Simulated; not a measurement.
# The band structure of NaYS₂

NaYS₂, trigonal, space group R3̄m (No. 166), with a = 3.960 Å and c = 19.867 Å. The plot shows bands computed with LDA (a plane-wave cutoff of 420 eV and 9 × 9 × 9 k-points). Dots are the computed points. Zero is the top of the valence band.

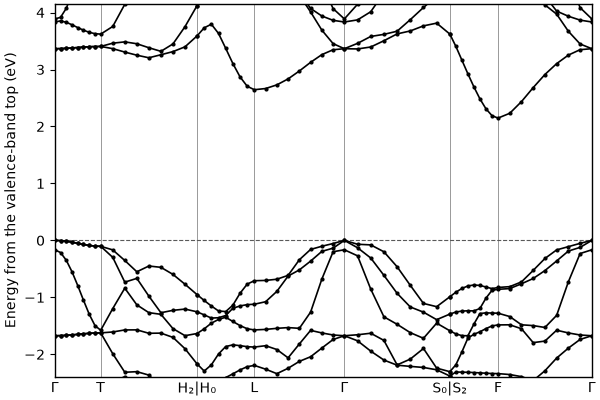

Along this path the valence-band top lies at Γ and the conduction-band bottom at F. The gap between them is 2.15 eV and indirect; the smallest vertical gap is 2.97 eV, at F. LDA as a rule gives too small a gap, so the measured one is probably larger.

| point | highest filled (eV) | lowest empty (eV) | difference (eV) |
| --- | --- | --- | --- |
| Γ | 0.00 | 3.37 | 3.37 |
| T | −0.10 | 3.41 | 3.51 |
| H₂ | −0.95 | 3.59 | 4.54 |
| H₀ | −0.95 | 3.59 | 4.54 |
| L | −0.71 | 2.65 | 3.35 |
| S₀ | −0.99 | 3.62 | 4.61 |
| S₂ | −0.99 | 3.62 | 4.61 |
| F | −0.83 | 2.15 | 2.97 |

Run times and hardware (LDA, NaYS2, 4 atoms, k-mesh 9×9×9, cutoff 420 eV), all on 2 threads of Arm Neoverse V2, shared host:

| run | dense mesh | wall time |
| --- | --- | --- |
| relaxation of atoms | – | 17 s |
| SCF, dense-mesh levels and bands, from a saved state | 15×15×15 | 18 s |
